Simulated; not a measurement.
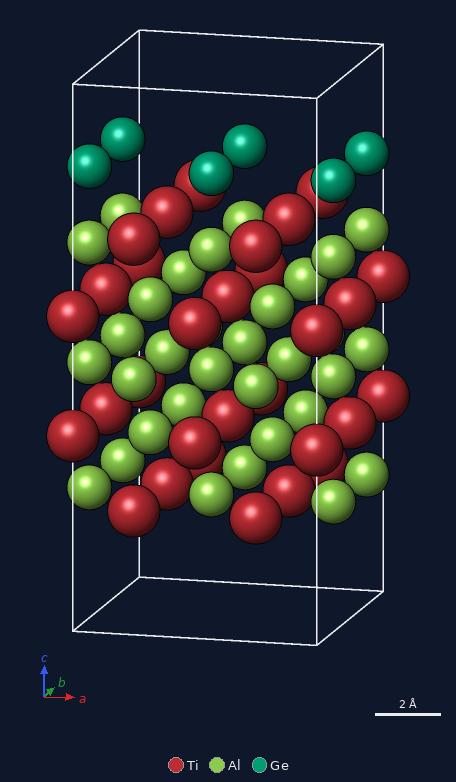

**Figure 1.** The structure (spheres-only view of the 2 × 2 repeat of the cell, with the vacuum cut short, seen slightly off an axis).

Run report: Ti4Al6Ge, single-point calculation

Ti4Al6Ge (slab, 11 atoms in the cell), computed with DFT, PBE, plane waves, PAW, no spin polarisation.

The structure derives from an entry of the Crystallography Open Database. Figures and captions count atoms from 1; the log counts them from 0 in places.

**The input**
```yaml
crystal:
  lattice:
    - [3.9332707236, 0.0, 0.0]
    - [0.0, 4.0077470614, 0.0]
    - [0.0, 0.0, 27.3583639535]
  atoms:
    - { symbol: Ti, position: [0.5, 0.0, 0.310691093] }
    - { symbol: Al, position: [0.0, 0.5, 0.3181910709] }
    - { symbol: Al, position: [0.5, 0.5, 0.3866620405] }
    - { symbol: Ti, position: [0.0, 0.0, 0.3941620185] }
    - { symbol: Al, position: [0.5, 0.0, 0.4644682117] }
    - { symbol: Al, position: [0.0, 0.5, 0.4642134839] }
    - { symbol: Ti, position: [0.0, 0.0, 0.5334983708] }
    - { symbol: Al, position: [0.5, 0.5, 0.5417055067] }
    - { symbol: Al, position: [0.0, 0.5, 0.6037752231] }
    - { symbol: Ti, position: [0.5, 0.0, 0.6276434199] }
    - { symbol: Ge, position: [0.0, 0.5, 0.6928645804] }
  symmetry: { detect: false }
basis:
  ecutwfc: 420
kpoints:
  mp_grid: { grid: [7, 7, 1] }
hamiltonian:
  xc: pbe
scf:
  occupations: { method: gaussian, width: 0.1 }
output:
  forces: true
  eigenvalues: true
efield:
  axis: 3
  dipole_correction: true
  ramp_width: 0.04
accuracy: medium
```

Command:
```bash
dft run input.yaml --threads 2 --pin off --max-ram 5120MiB --backend cpu --events-out ev --progress --plain --runs-dir out
```

**Output**
```
Engine: dft, aarch64-unknown-linux-gnu
Pseudopotentials: kind: paw
Pseudopotential: Ti, paw, valence charge 12, recommended cutoff 420 eV (normal), Ti.paw
Pseudopotential: Al, paw, valence charge 3, recommended cutoff 420 eV (normal), Al.paw
Pseudopotential: Ge, paw, valence charge 14, recommended cutoff 420 eV (normal), Ge.paw
Functional definition: PBE
  parameter kappa = 0.804
  parameter beta = 0.06672455060314922
  exchange = pbe_x(kappa = kappa, mu = beta*pi^2/3)
  correlation = pbe_c(beta = beta)
Crystal: 11 atoms, lattice volume = 431.265 Å³
Basis set: ecut = 420 eV, 8479 PW (Γ), exchange–correlation on 54×54×384 points (8 copies of the dense FFT grid, shifted against one another)
Bands: 51, of which v1, the nominal top of the filled ones, is band 40 counted from 1 (39 counted from 0)
Symmetry: 1 space group operations
k-points: 25 of 49 (time reversal used)
Non-local potential: Ti, projectors of the file, l = 0: 3, l = 1: 2, l = 2: 3, l = 3: 1
Non-local potential: Al, projectors of the file, l = 0: 2, l = 1: 2, l = 2: 1
Non-local potential: Ge, projectors of the file, l = 0: 2, l = 1: 2, l = 2: 3, l = 3: 1
PAW form: soft (Blöchl's): semilocal exchange-correlation on the pseudo side does not see the compensation charge
PAW one-centre angular grid: Ti, 590 points (default); XC on 64 Gauss nodes
PAW one-centre angular grid: Al, 110 points (default); XC on 64 Gauss nodes
PAW one-centre angular grid: Ge, 590 points (default); XC on 64 Gauss nodes
Initial density: superposition of atomic densities (neutral atoms: chi_scale 0, normalization atom), corrected by the library's trained network
Initial wavefunctions: pseudopotential atomic-orbital guess
Functional: x = pbe(κ = 0.804, μ = 0.2195149727645171), c = pbe(β = 0.06672455060314922)
SCF iter   1: F=—  HF=-17519.396706 eV  |F-HF|=—  |Δ(HF+E_count)|=         —  Δρ=5.07e-3  dr2=1.29e0  ethr=1.77e-3  p=-0.109 e·Å  D=-4.59e-2 V/Å  ΔV_dip=1.26 eV  dr2_dipole=5.74e-1  V_vac-E_F(+/−)=5.01/3.75 eV  ⟨swp⟩=8.4  Hψ=5912  notcnv=0
efield: sawtooth ramp at fractional position 0.9818 (placed from the atoms, in the widest stretch of the axis that holds none; the zero of the levels goes with the place), width 0.0400; the density the first Hamiltonian is built on has a dipole p = -0.109 e·Å; the dipole correction subtracts the counter field D = -4.59e-2 V/Å, which shifts the + side's vacuum level by +1.26 eV against the − side's; the planar-averaged density in the ramp window peaks in size at 1.1e-5 e/Å³
preconditioner: auto → LDOS  [metal: Δε(μ)=0.025 eV  Ē_g=4.143 eV  σ=0.100 eV  W_gap=0.14  n_scr=60 (ndim 8)  ℏωp=11.0 eV  f_vac=0.486  D(μ)=6.60/eV (n_scr^D=34)  β→1.0]
SCF iter   2: F=—  HF=-17519.383298 eV  |F-HF|=—  |Δ(HF+E_count)|=   1.34e-2  Δρ=1.59e-3  dr2=5.53e-2  ethr=1.61e-3  p=-0.092 e·Å  D=-3.86e-2 V/Å  ΔV_dip=1.05 eV  dr2_dipole=1.83e-3  V_vac-E_F(+/−)=4.95/3.89 eV  ⟨swp⟩=1.0  Hψ=1475  notcnv=0  defer=3
SCF iter   3: F=—  HF=-17519.382063 eV  |F-HF|=—  |Δ(HF+E_count)|=   1.24e-3  Δρ=4.98e-4  dr2=3.92e-3  ethr=6.91e-5  p=-0.090 e·Å  D=-3.79e-2 V/Å  ΔV_dip=1.04 eV  dr2_dipole=1.59e-4  V_vac-E_F(+/−)=4.92/3.88 eV  ⟨swp⟩=2.0  Hψ=1509  notcnv=0  defer=19
SCF iter   4: F=—  HF=-17519.381795 eV  |F-HF|=—  |Δ(HF+E_count)|=   2.68e-4  Δρ=9.05e-5  dr2=1.44e-4  ethr=4.90e-6  p=-0.090 e·Å  D=-3.78e-2 V/Å  ΔV_dip=1.03 eV  dr2_dipole=3.99e-6  V_vac-E_F(+/−)=4.92/3.89 eV  ⟨swp⟩=2.2  Hψ=1691  notcnv=0  defer=19
SCF iter   5: F=—  HF=-17519.381800 eV  |F-HF|=—  |Δ(HF+E_count)|=   4.30e-6  Δρ=2.94e-5  dr2=7.55e-6  ethr=1.80e-7  p=-0.090 e·Å  D=-3.77e-2 V/Å  ΔV_dip=1.03 eV  dr2_dipole=3.25e-7  V_vac-E_F(+/−)=4.92/3.89 eV  ⟨swp⟩=2.8  Hψ=1691  notcnv=0  defer=19
SCF iter   6: F=—  HF=-17519.382371 eV  |F-HF|=—  |Δ(HF+E_count)|=   5.71e-4  Δρ=1.12e-5  dr2=1.42e-6  ethr=9.44e-9  p=-0.090 e·Å  D=-3.77e-2 V/Å  ΔV_dip=1.03 eV  dr2_dipole=3.54e-7  V_vac-E_F(+/−)=4.92/3.89 eV  ⟨swp⟩=2.4  Hψ=1832  notcnv=0  defer=10
SCF iter   7: F=—  HF=-17519.382371 eV  |F-HF|=—  |Δ(HF+E_count)|=   3.71e-7  Δρ=4.30e-6  dr2=1.68e-7  ethr=1.78e-9  p=-0.090 e·Å  D=-3.76e-2 V/Å  ΔV_dip=1.03 eV  dr2_dipole=5.09e-9  V_vac-E_F(+/−)=4.92/3.89 eV  ⟨swp⟩=2.0  Hψ=1654  notcnv=0  defer=10
SCF iter   8: F=-17519.382371 eV  HF=-17519.382371 eV  |F-HF|=3.24e-9  |Δ(HF+E_count)|=   4.07e-8  Δρ=1.21e-6  dr2=1.12e-8  ethr=1.25e-10  p=-0.090 e·Å  D=-3.76e-2 V/Å  ΔV_dip=1.03 eV  dr2_dipole=7.47e-11  V_vac-E_F(+/−)=4.92/3.89 eV  ⟨swp⟩=14.8  Hψ=5957  notcnv=0
SCF 1 converged in 8 iterations: F = -17519.382371 eV  dr2 = 1.12e-8
  greatest PAW one-centre occupation: 0.999 electrons in one spin orbital (limit 2), on the Ti atom at site 3 (counted from 0), in its partial waves of l = 0
```

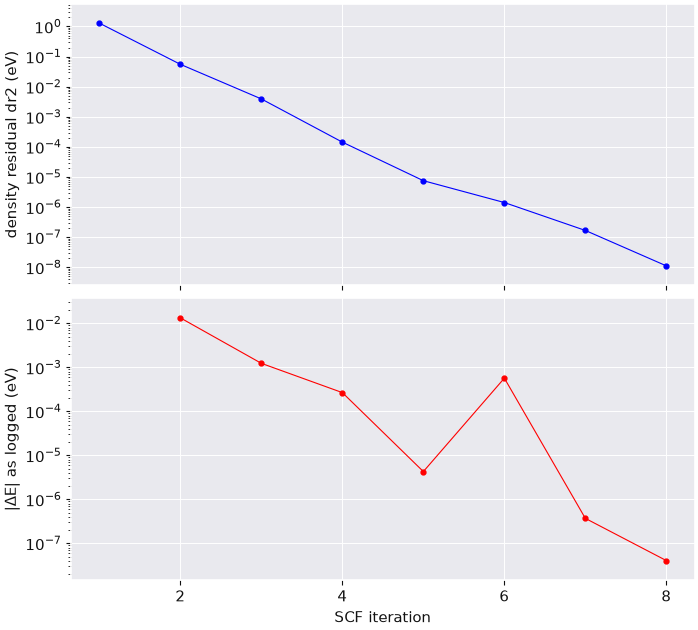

**Figure 2.** Convergence of the self-consistent field: density residual dr2 and size of the energy change against the SCF iteration. The residual falls at every step.

```
SCF converged after 8 iterations
Free energy (F): -17519.382371 eV
Harris-Foulkes:  -17519.382371 eV  (|F-HF|=3.24e-9)
Internal energy: -17519.349366 eV  (E = F + TS)
E sigma→0 (E₀):  -17519.365868 eV
Entropy (-TS):   -0.033006 eV (-3.001 meV/atom)
Fermi energy:    1.887576 eV
Dipole field:    D = -0.037651 V/Å  (p = -0.089733 e·Å, saw-weighted, corrected)
Work function:   Φ+ = 4.9189 eV   Φ− = 3.8888 eV
Levels:          The Fermi level and band energies are counted from a zero that moves with the ramp; work functions are not
--- Per-component energies (eV) ---
  E_band       = -1459.913847
  E_kinetic    = 1327.346219
  E_local      = -53755.198153  (includes V_loc(G=0)·N_el)
  E_nonlocal   = 514.227770
  E_hartree    = 26092.979752
  E_xc         = -698.804866
  E_vxc        = -718.964444  (∫ρ·V_xc dr)
  E_paw        = -9012.689230  (= ΣΔE_a)
  E_vpaw       = -1013.587065  (= ΣTr[D̂ρ^β])
  E_aug_tail   = 0.000802  (compensation charges beyond the density's cutoff)
  E_efield     = 0.001689  (sawtooth field / dipole correction)
  E_vefield    = 0.298863  (∫n·V_field dr)
  E_ewald      = 18012.786650
  E_smearing   = -0.033006  (= −TS)
  E_closure    = 0.000000  (closes the sum)
  Σ components = -17519.382371   (vs F -17519.382371, Δ=0.00e0)
--- Forces (eV/Å), atoms counted from 1 ---
  atom   1  Ti     0.00000012    -0.00000011     0.77727077
  atom   2  Al    -0.00000004    -0.00000007    -0.24080575
  atom   3  Al     0.00000005    -0.00000006    -0.25608732
  atom   4  Ti    -0.00000011     0.00000010    -0.28428056
  atom   5  Al     0.00000004     0.00000003     0.00100699
  atom   6  Al    -0.00000003    -0.00000006     0.00091603
  atom   7  Ti    -0.00000010    -0.00000006     0.00399005
  atom   8  Al     0.00000005     0.00000001    -0.00652208
  atom   9  Al    -0.00000004     0.00000003     0.00371265
  atom  10  Ti     0.00000009    -0.00000007     0.00447748
  atom  11  Ge     0.00000000     0.00000003    -0.00371002
  max |Σ_I F_I| component: 3.18e-5 eV/Å
--- Band table (eV; the first three rows and the last of 25) ---
  k-point 0: bands = ["-55.4249", "-55.2517", "-54.8110", "-54.7786", "-31.7127", "-31.6792", "-31.6623", "-31.5916", "-31.4340", "-31.4222", "-31.1824", "-31.1265", "-31.0695", "-31.0639", "-31.0367", "-31.0084", "-22.1797", "-22.1788", "-22.1638", "-22.1549", "-22.1497", "-7.8314", "-6.8698", "-5.9690", "-4.7333", "-2.9227", "-1.3644", "-0.3234", "0.0244", "0.2400", "0.2594", "0.5730", "1.0653", "1.1873", "1.2138", "1.2332", "1.3521", "1.3827", "1.4852", "2.2325", "2.3623", "2.4060", "2.4311", "2.6610", "2.7616", "2.8488", "2.9142", "2.9365", "3.0131", "3.3974", "3.5656"]
  k-point 1: bands = ["-55.4248", "-55.2516", "-54.8108", "-54.7785", "-31.7125", "-31.6790", "-31.6646", "-31.5914", "-31.4338", "-31.4248", "-31.1855", "-31.1297", "-31.0693", "-31.0637", "-31.0364", "-31.0082", "-22.1793", "-22.1790", "-22.1634", "-22.1549", "-22.1499", "-7.6441", "-6.7355", "-5.8107", "-4.6112", "-2.7823", "-1.6413", "-1.1149", "-0.2394", "0.1791", "0.3171", "0.4643", "0.6302", "1.0405", "1.1519", "1.2072", "1.4623", "1.6273", "1.8679", "2.0059", "2.1606", "2.2113", "2.4834", "2.5712", "2.6233", "2.7689", "2.9190", "3.2167", "3.3967", "3.4509", "3.4739"]
  k-point 2: bands = ["-55.4246", "-55.2514", "-54.8106", "-54.7782", "-31.7120", "-31.6785", "-31.6699", "-31.5910", "-31.4334", "-31.4307", "-31.1923", "-31.1369", "-31.0688", "-31.0632", "-31.0356", "-31.0075", "-22.1795", "-22.1784", "-22.1624", "-22.1549", "-22.1505", "-7.1005", "-6.3894", "-5.3705", "-4.3026", "-3.1946", "-2.3927", "-1.3617", "-0.8937", "-0.5343", "0.0873", "0.3459", "0.5244", "0.8202", "0.8727", "1.0139", "1.4535", "1.9523", "1.9663", "2.0392", "2.2110", "2.3322", "2.4288", "2.5300", "2.6291", "2.6746", "2.8160", "3.3429", "3.4091", "3.4593", "3.6550"]
  k-point 24: bands = ["-55.4242", "-55.2506", "-54.8105", "-54.7778", "-31.7111", "-31.6790", "-31.6633", "-31.6065", "-31.4540", "-31.4227", "-31.1848", "-31.1283", "-31.0860", "-31.0791", "-31.0306", "-31.0064", "-22.1804", "-22.1746", "-22.1627", "-22.1564", "-22.1498", "-6.0303", "-5.8134", "-4.5427", "-4.2824", "-3.2498", "-3.0758", "-2.2171", "-1.3242", "-0.5809", "-0.4361", "0.0323", "0.1984", "0.5353", "0.6753", "0.8376", "0.9401", "1.2201", "1.4102", "1.6849", "1.8596", "2.3059", "2.4521", "2.8194", "2.9993", "3.2164", "3.3468", "3.4346", "3.4629", "3.5704", "3.6868"]
```

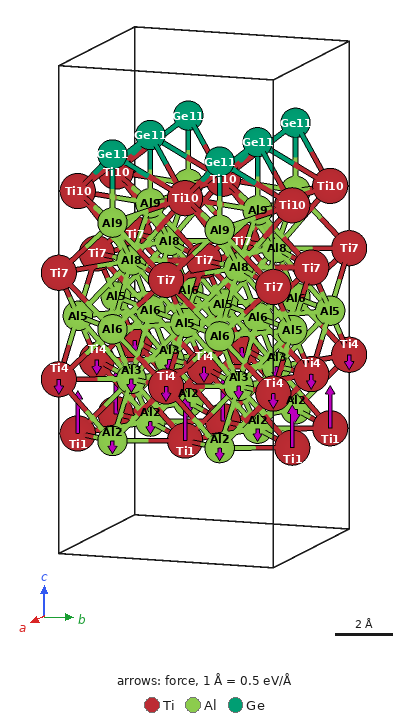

**Figure 3.** Forces on the atoms as pink arrows (ball-and-stick view of the 2 × 2 repeat of the cell, with the vacuum cut short, seen slightly off an axis; atoms are numbered from 1 in the order of the input); the smallest are left out. The largest act on Ti1 (0.78 eV/Å); Ti4 (0.28 eV/Å); Al3 (0.26 eV/Å); Al2 (0.24 eV/Å). The geometry is not a stationary point of this energy.

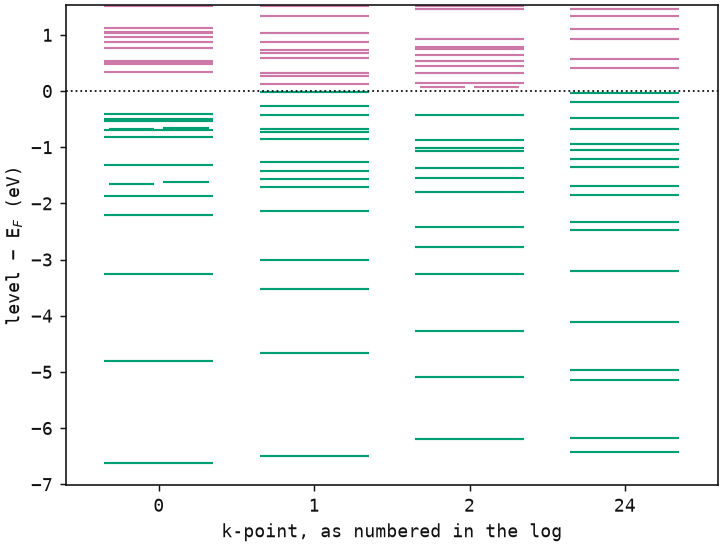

**Figure 4.** Kohn–Sham levels near the Fermi level (dotted) at the few k-points that the log prints; levels within 0.02 eV of each other stand side by side. The system is metallic on the full mesh.

**Results in brief**

| quantity | value |
| --- | --- |
| outcome | converged |
| electrons treated | 80 |
| free energy | −17519.3824 eV |
| Fermi energy | 1.888 eV |
| gap on the k-point mesh | none (metallic) |
| largest force (length of the vector) | 0.777 eV/Å |
| hardware | 2 threads of Arm Neoverse V1, 24 GiB of memory available, shared host |
| wall time | 28 s (CPU time 56 s) |
| peak memory | 0.83 GiB |

**Notes**

Settings chosen away from the usual ones: accuracy set to medium; crystal.symmetry set to {"detect": false}.
